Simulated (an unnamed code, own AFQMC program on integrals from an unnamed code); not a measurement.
**CHBrN (doublet): quantum Monte Carlo beside coupled cluster at distance Br1–H2 along a hydrogen transfer = 1.516 Å, cc-pVTZ**

How near does AFQMC come to the top of the ladder for CHBrN (doublet)?

Program: unnamed code, Gaussian basis, and an in-house AFQMC program on its integrals; all values are calculated. Level of theory: cc-pVTZ, frozen cores. These are calculated values, not measurements.

The runs, in order: PBE (unrestricted); CCSD(T) on UHF; r2SCAN (unrestricted); PBE0 (unrestricted); B3LYP (unrestricted); wB97M-V (unrestricted); B2PLYP (unrestricted); Phaseless AFQMC, CISD trial on UHF; Phaseless AFQMC, single-determinant trial on UHF.

8 further runs of the same task are left out: 1 that didn't finish, 7 set aside as unsound or not needed.

**1. The system**

The geometry derives from fragments relaxed apart (PBE0/def2-TZVP) and kept rigid, so it is no stationary point. A hydrogen atom is moved between rigid fragments. No spin-orbit coupling is included. The filled d shell of Br may be among the frozen orbitals whatever the setting's name suggests; the logs give the count.

4 atoms, charge 0, spin multiplicity 2.

Atoms are counted from 1 here; the program's logs count them from 0.

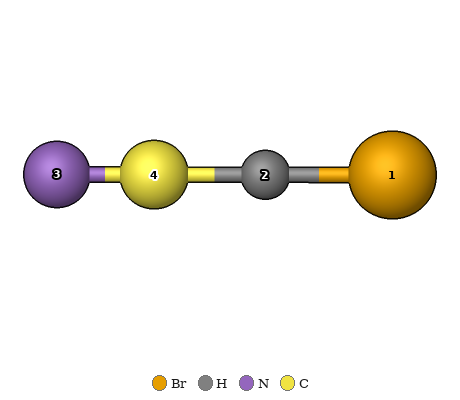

The structure; bromine amber, hydrogen grey, nitrogen purple, carbon yellow; atoms are numbered from 1 in the order of the file.

**2. PBE (unrestricted)**

Input file in.yaml:

```yaml
crystal:
  periodic: [false, false, false]
  atoms:
    - {symbol: Br, position_ang: [0.000000, 0.000000, -2.091021]}
    - {symbol: H, position_ang: [0.000000, 0.000000, -0.575021]}
    - {symbol: N, position_ang: [0.000000, 0.000000, 1.913063]}
    - {symbol: C, position_ang: [0.000000, 0.000000, 0.752979]}
basis:
  gaussian: {orbitals: cc-pVTZ}
magnetization: {spin_polarized: true, initial_magnetization: 1}
hamiltonian: {xc: {name: PBE}}
output: {orbitals: {seedname: orbitals}}
```

Command:

```console
> dft run in.yaml --threads 1 --pin off --events-out ev --progress --plain --max-ram 8192MiB --backend cpu
```

The log of the run:

```text
Functional definition: PBE
  name "PBE"
  cite "Perdew, Burke & Ernzerhof, Phys. Rev. Lett. 77, 3865 (1996) doi:10.1103/PhysRevLett.77.3865"
  parent pbe
  parameter kappa = 0.804
  parameter beta = 0.06672455060314922
  exchange = pbe_x(kappa = kappa, mu = beta*pi^2/3)
  correlation = pbe_c(beta = beta)
773 factors; their error is unknown
mean field evaluation 1: about -72566.5355 eV, gradient 4.0e1 eV
mean field evaluation 2: about -72507.3314 eV, gradient 1.0e2 eV
mean field evaluation 4: about -72571.4716 eV, gradient 2.3e1 eV
mean field evaluation 8: about -72574.8520 eV, gradient 7.3e-1 eV
mean field evaluation 16: about -72574.8432 eV, gradient 5.3e-4 eV
mean field evaluation 32: about -72574.1652 eV, gradient 3.7e-3 eV
mean field evaluation 64: about -72573.8744 eV, gradient 1.5e0 eV
mean field -72574.84322498 eV, -2667.0762955225 hartree, gradient 1.6e-5 eV, S^2 0.753434; 8 other end points of the search recorded, 0 dependent functions left out
reference -72574.84325107 eV, -2667.0762964811 hartree; 25, 24 occupied and 92, 93 virtual orbitals, 773 factors
Total energy: -72574.84325107 eV, -2667.0762964811 hartree
```

It took 11 s on 1 thread of AMD EPYC 7R13 (Zen 3), shared host; peak memory 1.7 GiB.

From the report: ⟨S²⟩ of the determinant 0.753 (pure doublet: 0.75).

**3. CCSD(T) on UHF**

in.yaml, as its differences from that of step 2:

```diff
@@ -10,3 +10,2 @@
 magnetization: {spin_polarized: true, initial_magnetization: 1}
-hamiltonian: {xc: {name: PBE}}
-output: {orbitals: {seedname: orbitals}}
+correlation: {method: ccsd_t, electrons: outside_noble_gas, hamiltonian_folder: ham}
```

Command:

```console
> dft run in.yaml --threads 1 --pin off --events-out ev --progress --plain --max-ram 24576MiB --backend cuda --devices 0, --max-vram 18GiB
```

The log of the run (excerpt; [...] marks lines left out):

```text
Functional definition: HF
  name "HF"
  cite "Fock, Z. Phys. 61, 126 (1930) doi:10.1007/BF01340294"
  parent pbe
[...]
715 factors; integrals over basis functions are off by at most 1.3e-3 eV
[...]
mean field -72525.79484053 eV, -2665.2738006401 hartree, gradient 3.3e-6 eV, S^2 1.023181; 10 other end points of the search recorded, 0 dependent functions left out
determinant -72525.79484053 eV, -2665.2738006401 hartree, with singles and doubles -72540.02150486 eV, -2665.7966209111 hartree
determinant -72525.23106578 eV, -2665.2530823000 hartree, with singles and doubles -72539.37689461 eV, -2665.7729319214 hartree
determinant -72524.37320091 eV, -2665.2215563475 hartree, with singles and doubles -72537.85122225 eV, -2665.7168644960 hartree
16 core orbitals not correlated: weight in the atoms' cores, before any rotation towards them, 1.000 or more for the frozen orbitals, at most 0.000 for the correlated occupied ones
reference -72525.79484053 eV, -2665.2738006401 hartree; 9, 8 occupied and 92, 93 virtual orbitals, 715 factors
second order -13.06319470 eV of doubles, -0.00000000 eV of singles
cycle   1  -14.12567794 eV  change   -8.1e-1 eV  update   2.4e-2
[...]
cycle  12  -14.17666007 eV  change    1.3e-5 eV  update   3.4e-6
perturbative correction -0.72205202 eV, -0.0265349224 hartree
Total energy: -72540.69355262 eV, -2665.8213182109 hartree
```

It took 20 s on 1 × NVIDIA H100 80GB HBM3 with 1 thread of AMD EPYC 7R13 (Zen 3), shared host; peak host memory 1.7 GiB.

From the report: ⟨S²⟩ of the determinant 1.023 (pure doublet: 0.75); correlation -14.8987 eV; T1 0.046; largest double amplitude 0.08.

This run also writes the integrals to the folder ham.

**4. r2SCAN (unrestricted)**

in.yaml, as its differences from that of step 3:

```diff
@@ -10,2 +10,2 @@
 magnetization: {spin_polarized: true, initial_magnetization: 1}
-correlation: {method: ccsd_t, electrons: outside_noble_gas, hamiltonian_folder: ham}
+hamiltonian: {xc: {name: r2SCAN}}
```

Command:

```console
> dft run in.yaml --threads 1 --pin off --events-out ev --progress --plain --max-ram 8192MiB --backend cpu
```

The log of the run (excerpt; [...] marks lines left out):

```text
Functional definition: r2SCAN
  name "r2SCAN"
  cite "Furness, Kaplan, Ning, Perdew & Sun, J. Phys. Chem. Lett. 11, 8208 (2020) doi:10.1021/acs.jpclett.0c02405"
  cite "Furness, Kaplan, Ning, Perdew & Sun, J. Phys. Chem. Lett. 11, 9248 (2020) doi:10.1021/acs.jpclett.0c03077"
  parent r2scan
[...]
773 factors; their error is unknown
[...]
mean field -72586.39182762 eV, -2667.5006988416 hartree, gradient 2.2e-5 eV, S^2 0.758671; 4 other end points of the search recorded, 0 dependent functions left out
reference -72586.39183560 eV, -2667.5006991350 hartree; 25, 24 occupied and 92, 93 virtual orbitals, 773 factors
Total energy: -72586.39183560 eV, -2667.5006991350 hartree
```

Wall time 16 s (1 thread of AMD EPYC 7R13 (Zen 3), shared host); peak memory 1.7 GiB.

From the report: ⟨S²⟩ of the determinant 0.759 (pure doublet: 0.75).

**5. PBE0 (unrestricted)**

in.yaml, as its differences from that of step 4:

```diff
@@ -10,2 +10,3 @@
 magnetization: {spin_polarized: true, initial_magnetization: 1}
-hamiltonian: {xc: {name: r2SCAN}}
+hamiltonian: {xc: {name: PBE0}}
+output: {orbitals: {seedname: orbitals}}
```

Same command.

The log of the run:

```text
Functional definition: PBE0
  name "PBE0"
  cite "Adamo & Barone, J. Chem. Phys. 110, 6158 (1999) doi:10.1063/1.478522"
  cite "Perdew, Burke & Ernzerhof, Phys. Rev. Lett. 77, 3865 (1996) doi:10.1103/PhysRevLett.77.3865"
  parent pbe
  parameter a = 0.25
  parameter kappa = 0.804
  parameter beta = 0.06672455060314922
  exchange = (1 - a)*pbe_x(kappa = kappa, mu = beta*pi^2/3) + a*exact_x
  correlation = pbe_c(beta = beta)
824 factors; their error is unknown
mean field evaluation 1: about -72570.6784 eV, gradient 3.3e1 eV
mean field evaluation 2: about -72543.7698 eV, gradient 7.3e1 eV
mean field evaluation 4: about -72575.6755 eV, gradient 6.7e0 eV
mean field evaluation 8: about -72576.0255 eV, gradient 3.4e-1 eV
mean field evaluation 16: about -72576.2502 eV, gradient 2.1e-3 eV
mean field evaluation 32: about -72570.6784 eV, gradient 3.3e1 eV
mean field -72576.95659113 eV, -2667.1539602959 hartree, gradient 1.1e-5 eV, S^2 0.760730; 3 other end points of the search recorded, 0 dependent functions left out
reference -72576.95661073 eV, -2667.1539610164 hartree; 25, 24 occupied and 92, 93 virtual orbitals, 824 factors
Total energy: -72576.95661073 eV, -2667.1539610164 hartree
```

Wall time 13 s (1 thread of AMD EPYC 7R13 (Zen 3), shared host); peak memory 2 GiB.

From the report: ⟨S²⟩ of the determinant 0.761 (pure doublet: 0.75).

**6. B3LYP (unrestricted)**

in.yaml, as its differences from that of step 5:

```diff
@@ -10,3 +10,2 @@
 magnetization: {spin_polarized: true, initial_magnetization: 1}
-hamiltonian: {xc: {name: PBE0}}
-output: {orbitals: {seedname: orbitals}}
+hamiltonian: {xc: {name: B3LYP}}
```

Same command.

The log of the run (excerpt; [...] marks lines left out):

```text
Functional definition: B3LYP
  name "B3LYP"
  cite "Stephens, Devlin, Chabalowski & Frisch, J. Phys. Chem. 98, 11623 (1994) doi:10.1021/j100096a001"
  cite "Becke, Phys. Rev. A 38, 3098 (1988) doi:10.1103/PhysRevA.38.3098"
  cite "Lee, Yang & Parr, Phys. Rev. B 37, 785 (1988) doi:10.1103/PhysRevB.37.785"
  cite "Vosko, Wilk & Nusair, Can. J. Phys. 58, 1200 (1980) doi:10.1139/p80-159"
[...]
803 factors; their error is unknown
[...]
mean field -72589.08027377 eV, -2667.5994974151 hartree, gradient 3.7e-6 eV, S^2 0.757753; 3 other end points of the search recorded, 0 dependent functions left out
reference -72589.08047191 eV, -2667.5995046968 hartree; 25, 24 occupied and 92, 93 virtual orbitals, 803 factors
Total energy: -72589.08047191 eV, -2667.5995046968 hartree
```

Wall time 11 s (1 thread of AMD EPYC 7R13 (Zen 3), shared host); peak memory 2 GiB.

From the report: ⟨S²⟩ of the determinant 0.758 (pure doublet: 0.75).

**7. wB97M-V (unrestricted)**

in.yaml, as its differences from that of step 6:

```diff
@@ -10,2 +10,3 @@
 magnetization: {spin_polarized: true, initial_magnetization: 1}
-hamiltonian: {xc: {name: B3LYP}}
+hamiltonian: {xc: {name: wB97M-V}}
+output: {orbitals: {seedname: orbitals}}
```

The command is unchanged.

The log of the run (excerpt; [...] marks lines left out):

```text
Functional definition: wB97M-V
  name "wB97M-V"
  cite "Mardirossian & Head-Gordon, J. Chem. Phys. 144, 214110 (2016) doi:10.1063/1.4952647"
  cite "Becke, J. Chem. Phys. 107, 8554 (1997) doi:10.1063/1.475007"
  cite "Vydrov & Van Voorhis, J. Chem. Phys. 133, 244103 (2010) doi:10.1063/1.3521275"
  # Of w^i u^j: cxij and so on, Table III.
[...]
  gx(w, u) = 1 - cx + cx01*u + cx10*w
  gss(w, u) = css00 + css04*u^4 + css10*w + css20*w^2 + css43*w^4*u^3
  gos(w, u) = cos00 + cos10*w + (cos20 + cos21*u)*w^2 + (cos60 + cos61*u)*w^6
[...]
      + integral(e_c_pw_mod_opposite_spin*gos(b97_w_opposite, b97_u_opposite)) + vv10(b, c)
795 factors; their error is unknown
137 factors; integrals over basis functions are off by at most 5.1e-5 eV
[...]
mean field -72583.30880955 eV, -2667.3874000173 hartree, gradient 1.8e-5 eV, S^2 0.759941; 1 other end points of the search recorded, 0 dependent functions left out
reference -72583.30884021 eV, -2667.3874011440 hartree; 25, 24 occupied and 92, 93 virtual orbitals, 795 factors
Total energy: -72583.30884021 eV, -2667.3874011440 hartree
```

Run time: 31 s. Hardware: 1 thread of AMD EPYC 7R13 (Zen 3), shared host; peak memory 2 GiB.

From the report: ⟨S²⟩ of the determinant 0.760 (pure doublet: 0.75).

**8. B2PLYP (unrestricted)**

in.yaml, as its differences from that of step 7:

```diff
@@ -10,3 +10,3 @@
 magnetization: {spin_polarized: true, initial_magnetization: 1}
-hamiltonian: {xc: {name: wB97M-V}}
-output: {orbitals: {seedname: orbitals}}
+hamiltonian: {xc: {name: B2PLYP}}
+correlation: {electrons: outside_noble_gas}
```

Launched as before.

The log of the run (excerpt; [...] marks lines left out):

```text
Functional definition: B2PLYP
  name "B2PLYP"
  cite "Grimme, J. Chem. Phys. 124, 034108 (2006) doi:10.1063/1.2148954"
  cite "Becke, Phys. Rev. A 38, 3098 (1988) doi:10.1103/PhysRevA.38.3098"
  cite "Lee, Yang & Parr, Phys. Rev. B 37, 785 (1988) doi:10.1103/PhysRevB.37.785"
[...]
715 factors; integrals over basis functions are off by at most 1.3e-3 eV
[...]
mean field -72570.23898854 eV, -2666.9070929542 hartree, gradient 2.2e-6 eV, S^2 0.780227; 5 other end points of the search recorded, 0 dependent functions left out
16 core orbitals not correlated: weight in the atoms' cores, before any rotation towards them, 1.000 or more for the frozen orbitals, at most 0.000 for the correlated occupied ones
reference -72570.23911514 eV, -2666.9070976067 hartree; 9, 8 occupied and 92, 93 virtual orbitals, 715 factors
second order -17.24367750 eV of doubles, -0.00000000 eV of singles
Total energy: -72574.89490807 eV, -2667.0781948408 hartree
```

It took 20 s on 1 thread of AMD EPYC 7R13 (Zen 3), shared host; peak memory 2 GiB.

From the report: ⟨S²⟩ of the determinant 0.780 (pure doublet: 0.75).

**9. Phaseless AFQMC, CISD trial on UHF**

It reads the integrals that the CCSD(T) run on this determinant wrote.

Command:

```console
> afqmc ham --method phaseless --trial cisd --walkers 1500 --populations 20 --least-time 60 --time-step 0.005 --steps-per-block 50 --equilibration-blocks 28 --max-blocks 4000 --target-error 0.00024 --factor-cut 1e-05 --start spin_pure --seed 6314 --release-times 0.24,0.51,0.99,1.5 --release-step 0.03 --release-every 4 --taylor-order 6
```

The log of the run:

```text
orbitals 101  electrons 9 8  factors 655 of 715
reference energy -2665.27380064 Eh
CCSD correlation -0.52098262 Eh in 16 cycles, weight of the determinant in the CISD state 0.7658
energy of the start -2665.755696 Eh
 block  time / (1/Eh)  mean weight  energy / Eh
     1     0.250  1.0009  -2665.770018
     2     0.500  1.0002  -2665.790052
     3     0.750  1.0007  -2665.800243
     4     1.000  0.9999  -2665.810426
     5     1.250  0.9999  -2665.811757
     6     1.500  0.9993  -2665.813625
     7     1.750  0.9999  -2665.823880
     8     2.000  1.0011  -2665.822548
     9     2.250  0.9995  -2665.821529
    10     2.500  0.9999  -2665.817216
    13     3.250  1.0010  -2665.825193
    16     4.000  0.9998  -2665.827160
    19     4.750  0.9997  -2665.823602
    22     5.500  1.0007  -2665.823549
    25     6.250  1.0002  -2665.821228
    28     7.000  1.0007  -2665.825871
    31     7.750  0.9999  -2665.821292
    34     8.500  0.9990  -2665.826012
    37     9.250  0.9998  -2665.826062
    40    10.000  1.0009  -2665.825015
    43    10.750  0.9999  -2665.828982
    46    11.500  0.9993  -2665.820135
    49    12.250  0.9998  -2665.821575
    52    13.000  1.0005  -2665.822901
    55    13.750  1.0000  -2665.823562
    58    14.500  1.0009  -2665.825752
    61    15.250  1.0007  -2665.827506
    64    16.000  1.0001  -2665.825874
    67    16.750  0.9991  -2665.825093
    70    17.500  0.9998  -2665.820883
    73    18.250  0.9987  -2665.823733
    76    19.000  0.9995  -2665.823809
    79    19.750  0.9995  -2665.820359
    82    20.500  1.0000  -2665.822908
    85    21.250  1.0001  -2665.822578
    88    22.000  1.0001  -2665.828061
    91    22.750  0.9994  -2665.826695
    94    23.500  1.0003  -2665.827019
    97    24.250  1.0015  -2665.829518
   100    25.000  0.9995  -2665.829997
   103    25.750  0.9999  -2665.828313
   106    26.500  0.9992  -2665.822056
   109    27.250  1.0001  -2665.824539
   112    28.000  1.0008  -2665.826048
   115    28.750  1.0003  -2665.820889
   118    29.500  1.0004  -2665.819258
   121    30.250  1.0006  -2665.824279
error from the spread of 20 populations
released: time / (1/Eh)  energy / Eh  error  mean overlap
  0.24  -2665.824968  0.000602  0.9957
  0.51  -2665.824478  0.000601  0.9956
  0.99  -2665.825575  0.000694  0.9807
  1.50  -2665.825091  0.001247  0.9876
energy -2665.824195 +/- 0.000584 Eh
```

Energy -72540.7718 ± 0.0159 eV. Caveats: constraint bias not in the error; error above the target.

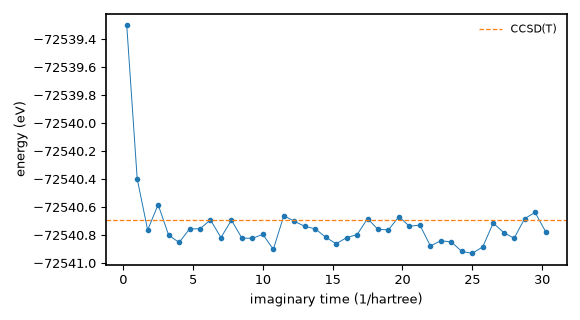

Block energies along the walk.

**10. Phaseless AFQMC, single-determinant trial on UHF**

It reads the integrals that the CCSD(T) run on this determinant wrote.

Command:

```console
> afqmc ham --method phaseless --trial hf --walkers 1500 --populations 20 --least-time 40 --time-step 0.005 --steps-per-block 20 --equilibration-blocks 112 --max-blocks 4000 --target-error 0.0012000000000000001 --factor-cut 1e-05 --start spin_pure --seed 7465 --taylor-order 6
```

The log of the run:

```text
orbitals 101  electrons 9 8  factors 655 of 715
reference energy -2665.27380064 Eh
CCSD correlation -0.52098262 Eh in 16 cycles, weight of the determinant in the CISD state 0.7658
energy of the start -2665.284709 Eh
 block  time / (1/Eh)  mean weight  energy / Eh
     1     0.100  1.0027  -2665.430428
     2     0.200  1.0038  -2665.523019
     3     0.300  1.0033  -2665.593661
     4     0.400  1.0030  -2665.645118
     5     0.500  1.0017  -2665.673846
     6     0.600  1.0028  -2665.700859
     7     0.700  1.0012  -2665.716957
     8     0.800  1.0020  -2665.743355
     9     0.900  1.0015  -2665.763058
    10     1.000  1.0015  -2665.765063
    17     1.700  1.0001  -2665.805056
    25     2.500  0.9995  -2665.814628
    33     3.300  1.0009  -2665.827649
    41     4.100  1.0004  -2665.833569
    49     4.900  0.9992  -2665.829860
    57     5.700  0.9994  -2665.831800
    65     6.500  1.0003  -2665.819431
    73     7.300  1.0001  -2665.821294
    81     8.100  0.9999  -2665.830842
    89     8.900  1.0013  -2665.816432
    97     9.700  1.0008  -2665.808130
   105    10.500  1.0000  -2665.817848
   113    11.300  0.9997  -2665.813107
   121    12.100  0.9998  -2665.830580
   129    12.900  1.0008  -2665.831616
   137    13.700  0.9995  -2665.830548
   145    14.500  0.9999  -2665.814815
   153    15.300  1.0002  -2665.829880
   161    16.100  1.0000  -2665.831998
   169    16.900  0.9999  -2665.827441
   177    17.700  0.9986  -2665.811254
   185    18.500  1.0009  -2665.822287
   193    19.300  1.0008  -2665.814318
   201    20.100  1.0005  -2665.824700
   209    20.900  0.9994  -2665.809306
   217    21.700  1.0002  -2665.821106
   225    22.500  1.0001  -2665.813376
   233    23.300  0.9994  -2665.825351
   241    24.100  0.9999  -2665.824532
   249    24.900  0.9998  -2665.804385
   257    25.700  0.9999  -2665.818817
   265    26.500  1.0004  -2665.817967
   273    27.300  1.0013  -2665.814239
   281    28.100  0.9993  -2665.828587
   289    28.900  0.9998  -2665.805890
   297    29.700  0.9994  -2665.816068
   305    30.500  1.0000  -2665.818158
   313    31.300  0.9999  -2665.818797
   321    32.100  1.0007  -2665.835650
   329    32.900  1.0001  -2665.815523
   337    33.700  1.0004  -2665.822455
   345    34.500  1.0002  -2665.828774
error from the spread of 20 populations
energy -2665.821517 +/- 0.001857 Eh
```

Energy -72540.6990 ± 0.0505 eV. Caveats: constraint bias not in the error; error above the target.

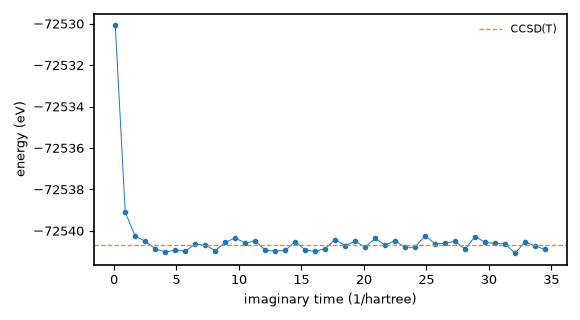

Block energies along the walk.

**11. All levels side by side**

On the UHF determinant, counted from CCSD(T) (a yardstick, not exact):

```tsv
level	energy (eV)	from CCSD(T) (kJ/mol)	statistical error (kJ/mol)
HF	-72525.7948	+1437.5	
MP2	-72538.8580	+177.1	
CCSD	-72539.9715	+69.7	
CCSD(T)	-72540.6936	0.0	
Phaseless AFQMC, CISD trial, step 0.005, 1500 walkers	-72540.7718	-7.6	1.5
Phaseless AFQMC, single-determinant trial, step 0.005, 1500 walkers	-72540.6990	-0.5	4.9
```

The functionals' totals stand on their own zeros and serve differences with other points: PBE -72574.843 eV; r2SCAN -72586.392 eV; PBE0 -72576.957 eV; B3LYP -72589.080 eV; wB97M-V -72583.309 eV; B2PLYP -72574.895 eV.

**12. What came out**

```
                                                     quantity              value
              Phaseless AFQMC, CISD trial on UHF from CCSD(T)  -7.6 ± 1.5 kJ/mol
Phaseless AFQMC, single-determinant trial on UHF from CCSD(T)  -0.5 ± 4.9 kJ/mol
```

On UHF the phaseless walk with the CISD trial lies -7.6 kJ/mol from CCSD(T), 5 times its error bar. Error bars are statistical and leave out the constraint, the time step and what remains of the start.
